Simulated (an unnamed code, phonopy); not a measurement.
# How Be2C (Fm-3m) expands on warming, part 2 of 3

Aim: the lattice, expansion, heat capacity and bulk modulus of Be2C as it warms.

Measurements to reproduce:
- heat capacity C_P per formula unit 43.3 J/mol/K near room temperature (given in “High-Throughput Prediction of Finite-Temperature Properties using the Quasi-Harmonic Approximation”, 2016, arXiv:1603.06924)

unnamed code; DFT RPBE, scalar-relativistic, plane waves, PAW.

So far. Step 2 (Probe on a coarse mesh): The start is under 4.0 GPa at this level and looks like an insulator or semiconductor on this mesh. Step 4 (Tight relaxation): The residual pressure is 0.0023 GPa, small enough for phonons. The relaxed cell has a = 4.359 Å (conventional setting).

The database entry behind the starting cell differs from later determinations by our own check (0.1 to 0.3 % short, probably kX units), so it need not match the best structure at ambient conditions.

**5. The quasi-harmonic study, q-mesh 2×2×2**

Thermal expansion follows from how the free energy of the vibrations (and of the electrons in a metal) changes with strain, so the program makes strained cells, their phonons and a fit in one run.

The input, input.yaml:

```yaml
crystal:
  lattice:
    - [0.0, 2.1793649655, 2.1793649655]
    - [2.1793649655, 0.0, 2.1793649655]
    - [2.1793649655, 2.1793649655, 0.0]
  atoms:
    - { symbol: Be, position: [0.25, 0.25, 0.25] }
    - { symbol: Be, position: [0.75, 0.75, 0.75] }
    - { symbol: C, position: [0.0, 0.0, 0.0] }
kpoints:
  mp_grid: { grid: [12, 12, 12] }
hamiltonian:
  xc: rpbe
scf:
  occupations: { method: fixed }
output:
  eigenvalues: true
phonons:
  method: dfpt
  qmesh: [2, 2, 2]
  temperatures: { t_max: 1200.0, t_step: 50 }
  thermal_expansion: {}
```

Run with:

```
> dft run input.yaml --threads 4 --pin off --max-ram 8192MiB --backend cpu --events-out ev --progress --plain --runs-dir out
```

Numbers of over 12 decimals in the logs are rounded to 6 here.

Log:

```text
Warning: phonons: the dynamical matrix that this run interpolates holds no multipole term above the dipole-dipole one, and a site of this crystal is no centre of inversion, so its interpolated transverse optical and acoustic branches and sound speeds can stay off near Gamma, and the density of states and the thermodynamics with them. What a run solves at a wave vector of phonons.qpoints, Gamma apart, where the deck admits one, is free of this, and under fd what a larger phonons.supercell samples
[...]
Crystal: 3 atoms, lattice volume = 20.702 Å³
Basis set: ecut = 487.2 eV, 531 PW (Γ), exchange–correlation on 48×48×48 points (8 copies of the dense FFT grid, shifted against one another)
Bands: 8, of which v1, the nominal top of the filled ones, is band 4 counted from 1 (3 counted from 0)
Symmetry: 48 space group operations
[...]
k-points: 72 of 1728
[...]
SCF iter   1: F=—  HF=-440.224602 eV  |F-HF|=—  |Δ(HF+E_count)|=         —  Δρ=2.43e-3  dr2=5.91e-4  ethr=1.77e-3  ⟨swp⟩=4.3  Hψ=3804  notcnv=0  defer=77
[...]
SCF iter   7: F=-440.224895 eV  HF=-440.224895 eV  |F-HF|=1.71e-13  |Δ(HF+E_count)|=  6.54e-11  Δρ=7.84e-8  dr2=1.15e-12  ethr=1.00e-12  ⟨swp⟩=5.9  Hψ=2806  notcnv=0
SCF 1 converged in 7 iterations: F = -440.224895 eV  dr2 = 1.15e-12
[...]
relax step   1: F+E_penalty+E_count = -440.22489526 eV  Δ(F+E_penalty+E_count) = +0.000e0 eV  max|allowed force component| = 3.392e-17 eV/Å  Δτ_max = 0.0000 Å  (7 SCF iters, accepted)
SCF converged after 7 iterations
Free energy (F): -440.224895 eV
[...]
Internal energy: -440.224895 eV  (E = F + TS)
E sigma→0 (E₀):  -440.224895 eV
Fermi energy:    9.457214 eV
[...]
--- Stress (GPa, compression-positive) ---
       -0.002770       0.000000       0.000000
        0.000000      -0.002770       0.000000
        0.000000       0.000000      -0.002770
  P = ⅓ Tr σ = -0.0028 GPa (-0.028 kbar)
--- Band table (eV; the first three rows and the last of 72) ---
[...]
── thermal expansion: 3 new cells, 3 in all ──
thermal expansion: relaxation of cell 2
thermal expansion: relaxation of cell 3
── thermal expansion: 2 new cells, 5 in all ──
thermal expansion: relaxation of cell 4
thermal expansion: lower-state search of cell 4
thermal expansion: electrons of cell 4
thermal expansion: phonons of cell 4
thermal expansion: relaxation of cell 5
thermal expansion: electrons of cell 1
thermal expansion: electrons of cell 2
thermal expansion: electrons of cell 3
thermal expansion: electrons of cell 5
thermal expansion: phonons of cell 5
── thermal expansion: 6 new cells, 11 in all ──
thermal expansion: relaxation of cell 6
thermal expansion: relaxation of cell 7
thermal expansion: relaxation of cell 8
thermal expansion: relaxation of cell 9
thermal expansion: relaxation of cell 10
thermal expansion: relaxation of cell 11
thermal expansion: electrons of cell 6
thermal expansion: electrons of cell 7
thermal expansion: electrons of cell 8
thermal expansion: electrons of cell 9
thermal expansion: electrons of cell 10
thermal expansion: electrons of cell 11
thermal expansion: phonons of cell 6
thermal expansion: phonons of cell 7
thermal expansion: phonons of cell 8
WARN: thermal expansion: narrow_supercell: the supercell is narrow for a crystal that has a band gap and may be polar, so the expansion can be far off: type phonons.supercell or phonons.qmesh [3, 3, 3] or more in a new run
--- Relaxed structure (1 steps of the walk, 1 accepted, 0 SCFs on fresh bases) ---
  F+E_penalty+E_count = -440.22489526 eV   max|allowed force component| = 3.392e-17 eV/Å
  atoms:
    - { symbol: Be, position: [0.25, 0.25, 0.25] }
    - { symbol: Be, position: [0.750000, 0.750000, 0.750000] }
    - { symbol: C, position: [0.0, 0.0, 0.0] }
--- Thermal expansion: 11 cells in 3 rounds, 0 GPa ---
  no lower state was reached at cell 4
  without vibrations: a 3.08207, b 3.08207, c 3.08207 Å, V 20.7020 Å³, B 194.28 GPa
  at 0 K: a 3.09973, b 3.09973, c 3.09973 Å, V 21.0600 Å³, B 187.18 GPa
  zero-point expansion: a +0.573, b +0.573, c +0.573, V +1.729 %
      T/K        a/Å        b/Å        c/Å       V/Å³ | expansion of a, b, c, V (1e-6/K)   | that of V in the mean from 25 °C | C_P, C_V (J/mol K of the cell) | B_T, B_S (GPa)
     0.00    3.09973    3.09973    3.09973    21.0600 |    0.00    0.00    0.00    0.00 |    8.61 |     0.000     0.000 |   187.18   187.18
   150.00    3.10000    3.10000    3.10000    21.0654 |    2.32    2.32    2.32    6.95 |   15.60 |    12.123    12.106 |   186.75   187.02
   298.15    3.10239    3.10239    3.10239    21.1142 |    7.78    7.78    7.78   23.33 |       - |    40.893    40.513 |   184.04   185.76
   400.00    3.10525    3.10525    3.10525    21.1725 |   10.11   10.11   10.11   30.33 |   27.13 |    53.059    52.207 |   181.41   184.37
   550.00    3.11048    3.11048    3.11048    21.2798 |   12.17   12.17   12.17   36.50 |   31.15 |    63.194    61.531 |   177.12   181.90
   700.00    3.11648    3.11648    3.11648    21.4032 |   13.44   13.44   13.44   40.33 |   34.06 |    68.820    66.287 |   172.55   179.14
   850.00    3.12300    3.12300    3.12300    21.5379 |   14.39   14.39   14.39   43.18 |   36.36 |    72.411    68.961 |   167.78   176.17
  1000.00    3.12995    3.12995    3.12995    21.6818 |   15.20   15.20   15.20   45.61 |   38.31 |    75.017    70.593 |   162.84   173.05
  1150.00    3.13727    3.13727    3.13727    21.8345 |   15.97   15.97   15.97   47.90 |   40.05 |    77.130    71.657 |   157.74   169.79
  1200.00    3.13980    3.13980    3.13980    21.8872 |   16.22   16.22   16.22   48.66 |   40.60 |    77.773    71.931 |   156.00   168.67
  the static fit leaves 0.000 meV an atom of the energies and, of the stresses, 0.000 GPa of each cell's largest along a strain (root mean squares over the cells), whose Pulay part it has at -0.010 GPa
  vibrations' free energy: its fit leaves 0.0002 meV an atom at the most
  the electrons' free energy at temperature is in it; its fit leaves 0.0000 meV an atom at the most
  free energies summed between the sampled wave vectors
  estimated error of the fitted expansion in any direction: up to 0.021e-6/K, at 1200 K (an estimate, not a bound: it was exceeded on models of known expansion)
  by sums over the sampled wave vectors an expansion of the volume parts by up to 1.62e-6/K
  by a static energy of one degree less an expansion of the volume parts by up to 0.03e-6/K
  band gaps on the cells' k-points are 1.110 to 1.163 eV
  narrow_supercell: the supercell is narrow for a crystal that has a band gap and may be polar, so the expansion can be far off: type phonons.supercell or phonons.qmesh [3, 3, 3] or more in a new run
```

Wall time 77 s (4 threads of Intel Xeon Platinum 8488C (Sapphire Rapids), shared host); peak memory 0.7 GiB; 4.2 min of CPU time.

This step gave:

```yaml
pressure: -0.002770 GPa
volume_expansion_coefficient_at_298_k: 23.33 1e-6/K
c_p_at_298_k: 13.63 J/mol-atom/K
entropy_at_298_k: 7.171 J/mol-atom/K
isothermal_bulk_modulus_at_298_k: 184.0 GPa
grueneisen_parameter_at_298_k: 1.347
volume_at_298_k: 7.038 Å³/atom
principal_linear_expansion_coefficients_at_298_k: 7.776, 7.776, 7.776 1e-6/K
```

Strained cells of the study; zero-point energy where phonons were solved; the pressures are stresses at a fixed cutoff and can carry an offset from the finite basis. Expansion cells, by row:

```
cell  |a| (Å)  |b| (Å)  |c| (Å)  V (Å³/atom)  E - E_lowest (meV/atom)  pressure, compression positive (GPa)  gap (eV)  zero-point energy (meV/atom)
   1    3.082    3.082    3.082        6.901                        0                                -0.013     1.151                             -
   2    3.107    3.107    3.107        7.068                    2.365                                -4.466     1.142                             -
   3    3.058    3.058    3.058        6.738                    2.417                                 4.829     1.161                             -
   4    3.082    3.082    3.082        6.902                        0                                -0.038     1.151                         111.7
   5    3.098    3.098    3.098        7.006                    0.947                                -2.868     1.145                         109.5
   6     3.12     3.12     3.12        7.159                    5.555                                -6.708     1.136                         106.5
   7    3.139    3.139    3.139        7.292                    12.35                                -9.726     1.129                         103.9
   8    3.158    3.158    3.158        7.426                    21.73                                -12.55     1.121                         101.4
   9    3.052    3.052    3.052        6.698                    3.767                                 6.085     1.163                             -
  10    3.067    3.067    3.067        6.799                    0.926                                 2.945     1.157                             -
  11    3.184    3.184    3.184        7.606                    37.73                                -15.94      1.11                             -
```

Quasi-harmonic; a, b, c are the run's own cell vectors. Expansion, by row:

| T (K) | a (Å) | b (Å) | c (Å) | alpha (deg) | beta (deg) | gamma (deg) | cell volume (Å³/cell) | alpha_a (1e-6/K) | alpha_b (1e-6/K) | alpha_c (1e-6/K) | alpha_V (1e-6/K) | C_P (J/mol-atom/K) | C_V (J/mol-atom/K) | S (J/mol-atom/K) | B_T (GPa) | B_S (GPa) | Grueneisen | extrapolation | fit error (1e-6/K) |
| --- | --- | --- | --- | --- | --- | --- | --- | --- | --- | --- | --- | --- | --- | --- | --- | --- | --- | --- | --- |
| 0 | 3.1 | 3.1 | 3.1 | 60 | 60 | 60 | 21.06 | 0 | 0 | 0 | 0 | 0 | 0 | 0 | 187.2 | 187.2 | - | 0 | 0 |
| 50 | 3.1 | 3.1 | 3.1 | 60 | 60 | 60 | 21.06 | 0.04 | 0.04 | 0.04 | 0.11 | 0.082 | 0.082 | 0.023 | 187.2 | 187.2 | 1.069 | 0 | 0 |
| 100 | 3.1 | 3.1 | 3.1 | 60 | 60 | 60 | 21.06 | 0.67 | 0.67 | 0.67 | 2.01 | 1.193 | 1.192 | 0.318 | 187.1 | 187.2 | 1.332 | 0 | 0 |
| 150 | 3.1 | 3.1 | 3.1 | 60 | 60 | 60 | 21.07 | 2.32 | 2.32 | 2.32 | 6.95 | 4.041 | 4.035 | 1.294 | 186.8 | 187 | 1.359 | 0 | 0 |
| 200 | 3.101 | 3.101 | 3.101 | 60 | 60 | 60 | 21.08 | 4.35 | 4.35 | 4.35 | 13.05 | 7.603 | 7.576 | 2.942 | 186.1 | 186.7 | 1.356 | 0 | 0 |
| 250 | 3.101 | 3.101 | 3.101 | 60 | 60 | 60 | 21.09 | 6.25 | 6.25 | 6.25 | 18.74 | 10.94 | 10.87 | 5.006 | 185.1 | 186.3 | 1.351 | 0 | 0 |
| 298.1 | 3.102 | 3.102 | 3.102 | 60 | 60 | 60 | 21.11 | 7.78 | 7.78 | 7.78 | 23.33 | 13.63 | 13.5 | 7.171 | 184 | 185.8 | 1.347 | 0 | 0.01 |
| 300 | 3.102 | 3.102 | 3.102 | 60 | 60 | 60 | 21.12 | 7.83 | 7.83 | 7.83 | 23.49 | 13.72 | 13.59 | 7.256 | 184 | 185.7 | 1.347 | 0 | 0.01 |
| 350 | 3.104 | 3.104 | 3.104 | 60 | 60 | 60 | 21.14 | 9.1 | 9.1 | 9.1 | 27.29 | 15.94 | 15.74 | 9.544 | 182.7 | 185.1 | 1.345 | 0 | 0.01 |
| 400 | 3.105 | 3.105 | 3.105 | 60 | 60 | 60 | 21.17 | 10.11 | 10.11 | 10.11 | 30.33 | 17.69 | 17.4 | 11.79 | 181.4 | 184.4 | 1.344 | 0 | 0.01 |
| 450 | 3.107 | 3.107 | 3.107 | 60 | 60 | 60 | 21.21 | 10.93 | 10.93 | 10.93 | 32.79 | 19.07 | 18.7 | 13.96 | 180 | 183.6 | 1.344 | 0 | 0.01 |
| 500 | 3.109 | 3.109 | 3.109 | 60 | 60 | 60 | 21.24 | 11.6 | 11.6 | 11.6 | 34.81 | 20.17 | 19.71 | 16.02 | 178.6 | 182.8 | 1.345 | 0 | 0.01 |
| 550 | 3.11 | 3.11 | 3.11 | 60 | 60 | 60 | 21.28 | 12.17 | 12.17 | 12.17 | 36.5 | 21.07 | 20.51 | 17.99 | 177.1 | 181.9 | 1.346 | 0 | 0.01 |
| 600 | 3.112 | 3.112 | 3.112 | 60 | 60 | 60 | 21.32 | 12.65 | 12.65 | 12.65 | 37.94 | 21.8 | 21.15 | 19.86 | 175.6 | 181 | 1.348 | 0 | 0.01 |
| 650 | 3.114 | 3.114 | 3.114 | 60 | 60 | 60 | 21.36 | 13.07 | 13.07 | 13.07 | 39.21 | 22.42 | 21.67 | 21.63 | 174.1 | 180.1 | 1.351 | 0 | 0.01 |
| 700 | 3.116 | 3.116 | 3.116 | 60 | 60 | 60 | 21.4 | 13.44 | 13.44 | 13.44 | 40.33 | 22.94 | 22.1 | 23.31 | 172.6 | 179.1 | 1.353 | 0 | 0.01 |
| 750 | 3.119 | 3.119 | 3.119 | 60 | 60 | 60 | 21.45 | 13.79 | 13.79 | 13.79 | 41.36 | 23.39 | 22.45 | 24.91 | 171 | 178.2 | 1.356 | 0 | 0.01 |
| 800 | 3.121 | 3.121 | 3.121 | 60 | 60 | 60 | 21.49 | 14.1 | 14.1 | 14.1 | 42.3 | 23.79 | 22.74 | 26.43 | 169.4 | 177.2 | 1.359 | 0 | 0.01 |
| 850 | 3.123 | 3.123 | 3.123 | 60 | 60 | 60 | 21.54 | 14.39 | 14.39 | 14.39 | 43.18 | 24.14 | 22.99 | 27.88 | 167.8 | 176.2 | 1.363 | 0 | 0.02 |
| 900 | 3.125 | 3.125 | 3.125 | 60 | 60 | 60 | 21.58 | 14.67 | 14.67 | 14.67 | 44.02 | 24.45 | 23.2 | 29.27 | 166.2 | 175.2 | 1.366 | 0 | 0.02 |
| 950 | 3.128 | 3.128 | 3.128 | 60 | 60 | 60 | 21.63 | 14.94 | 14.94 | 14.94 | 44.83 | 24.74 | 23.38 | 30.6 | 164.5 | 174.1 | 1.37 | 0 | 0.02 |
| 1000 | 3.13 | 3.13 | 3.13 | 60 | 60 | 60 | 21.68 | 15.2 | 15.2 | 15.2 | 45.61 | 25.01 | 23.53 | 31.88 | 162.8 | 173.1 | 1.374 | 0 | 0.02 |
| 1050 | 3.132 | 3.132 | 3.132 | 60 | 60 | 60 | 21.73 | 15.46 | 15.46 | 15.46 | 46.38 | 25.25 | 23.66 | 33.1 | 161.2 | 172 | 1.378 | 0 | 0.02 |
| 1100 | 3.135 | 3.135 | 3.135 | 60 | 60 | 60 | 21.78 | 15.71 | 15.71 | 15.71 | 47.14 | 25.49 | 23.78 | 34.28 | 159.5 | 170.9 | 1.382 | 0 | 0.01 |
| 1150 | 3.137 | 3.137 | 3.137 | 60 | 60 | 60 | 21.83 | 15.97 | 15.97 | 15.97 | 47.9 | 25.71 | 23.89 | 35.42 | 157.7 | 169.8 | 1.386 | 0 | 0.02 |
| 1200 | 3.14 | 3.14 | 3.14 | 60 | 60 | 60 | 21.89 | 16.22 | 16.22 | 16.22 | 48.66 | 25.92 | 23.98 | 36.52 | 156 | 168.7 | 1.391 | 0 | 0.02 |

Expansion coefficient against temperature; values in 1e-6/K:

```
temperature (K)  volume  principal 1
              0       0            0
            150    6.95         2.32
            298    23.3         7.78
            350    27.3          9.1
            500    34.8         11.6
            650    39.2         13.1
            800    42.3         14.1
            900    44.0         14.7
           1050    46.4         15.5
           1200    48.7         16.2
```

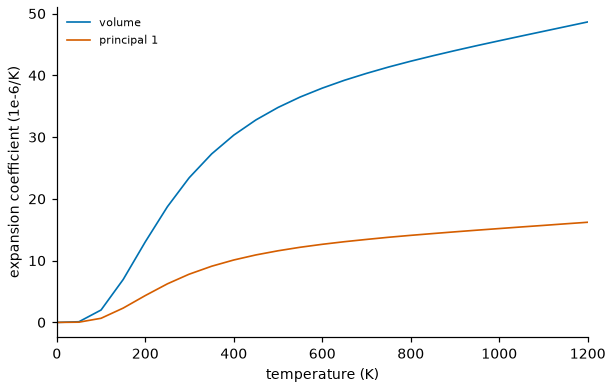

Expansion coefficient against temperature.

At 298 K the volume expansion is 23.3 × 10⁻⁶/K and B_T is 184 GPa. The log warns that this q-mesh is too narrow, so the figure can be far off. The program raised the cutoff to 487.2 eV by itself: with no cutoff typed, the study takes about 1.16 times the default for its relaxations and scales it with the volume for the phonons.

**6. Free-energy fit**

This step: DFT RPBE, scalar-relativistic, plane waves, PAW (phonopy 4.10.0).

This step gave:

| Property | Result |
| --- | --- |
| volume expansion coefficient at 300 K | 23.33 1e-6/K |
| isothermal bulk modulus at 300 K | 184.0 GPa |
| C_P at 300 K | 13.67 J/mol-atom/K |
| Grüneisen parameter at 300 K | 1.338 |

The energy (each curve on its own zero) by volume; values in meV/atom:

| volume (Å³/atom) | static | F at 0 K | F at 300 K | F at 1200 K |
| --- | --- | --- | --- | --- |
| 6.902 | 0 | 5.08 | 5.87 | 15.5 |
| 7.006 | 0.95 | 3.9 | 4.39 | 10.2 |
| 7.159 | 5.55 | 5.45 | 5.46 | 5.45 |
| 7.292 | 12.3 | 9.67 | 9.25 | 4.16 |
| 7.426 | 21.7 | 16.5 | 15.6 | 5.27 |

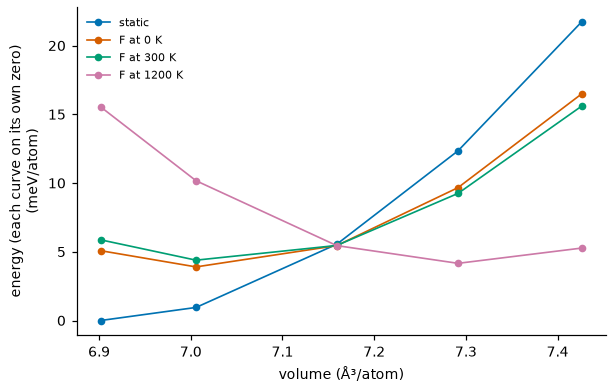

Energy (each curve on its own zero) against volume.

Phonopy-qha, vinet fit of F(V) at each temperature. Qha vinet, by row:

| T (K) | fitted volume (Å³/atom) | alpha_V (1e-6/K) | B_T (GPa) | C_P (J/mol-atom/K) | Grueneisen |
| --- | --- | --- | --- | --- | --- |
| 100 | 7.02 | 2.54 | 187.1 | 1.232 | 1.683 |
| 150 | 7.022 | 7.14 | 186.8 | 3.986 | 1.397 |
| 200 | 7.025 | 12.98 | 186.1 | 7.512 | 1.349 |
| 250 | 7.031 | 18.58 | 185.1 | 10.86 | 1.34 |
| 300 | 7.038 | 23.33 | 184 | 13.67 | 1.338 |
| 350 | 7.047 | 27.17 | 182.8 | 15.91 | 1.339 |
| 400 | 7.058 | 30.24 | 181.4 | 17.67 | 1.34 |
| 450 | 7.069 | 32.72 | 180 | 19.06 | 1.341 |
| 500 | 7.081 | 34.75 | 178.6 | 20.17 | 1.343 |
| 550 | 7.093 | 36.46 | 177.1 | 21.07 | 1.345 |
| 600 | 7.106 | 37.91 | 175.6 | 21.81 | 1.347 |
| 650 | 7.12 | 39.18 | 174.1 | 22.42 | 1.35 |
| 700 | 7.134 | 40.32 | 172.6 | 22.95 | 1.353 |
| 750 | 7.149 | 41.34 | 171 | 23.4 | 1.356 |
| 800 | 7.164 | 42.29 | 169.4 | 23.79 | 1.359 |
| 850 | 7.179 | 43.17 | 167.8 | 24.14 | 1.363 |
| 900 | 7.195 | 44.02 | 166.2 | 24.46 | 1.366 |
| 950 | 7.211 | 44.83 | 164.5 | 24.75 | 1.37 |
| 1000 | 7.227 | 45.61 | 162.8 | 25.01 | 1.374 |
| 1050 | 7.244 | 46.38 | 161.2 | 25.26 | 1.378 |
| 1100 | 7.261 | 47.14 | 159.5 | 25.49 | 1.382 |
| 1150 | 7.278 | 47.9 | 157.8 | 25.72 | 1.387 |

Table of volume expansion coefficient by temperature; values in 1e-6/K:

```
temperature (K)  phonopy-qha, Vinet  unnamed's own study
            100                2.54                2.01
            150                7.14                6.95
            200                13.0                13.1
            250                18.6                18.7
            300                23.3                23.5
            350                27.2                27.3
            400                30.2                30.3
            450                32.7                32.8
            500                34.8                34.8
            550                36.5                36.5
            600                37.9                37.9
            650                39.2                39.2
            700                40.3                40.3
            750                41.3                41.4
            800                42.3                42.3
            850                43.2                43.2
            900                44.0                44.0
            950                44.8                44.8
           1000                45.6                45.6
           1050                46.4                46.4
           1100                47.1                47.1
           1150                47.9                47.9
```

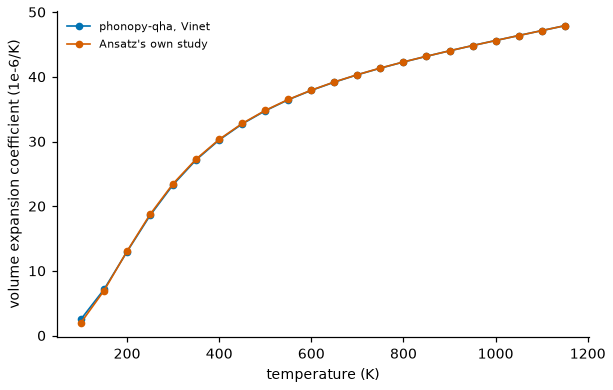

Volume expansion coefficient, plotted against temperature.

The fit gives a volume expansion of 23.3 × 10⁻⁶/K at 300 K, against 23.3 at 298 K from the study itself, whose static fit uses more cells.

(Part 2 of 3 ends here.)

[Logs are printed without paths, hosts, clocks, repeated set-up lines and the standing remarks that a program may print on its own settings, such as how far it seeks lower states.]

[Hosts, paths, dates, database ids (printed as entryN), source tags and the programs' standing remarks are cut or masked in the printed files.]

[A step with changed settings may run another functional than the one named; its input shows which.]
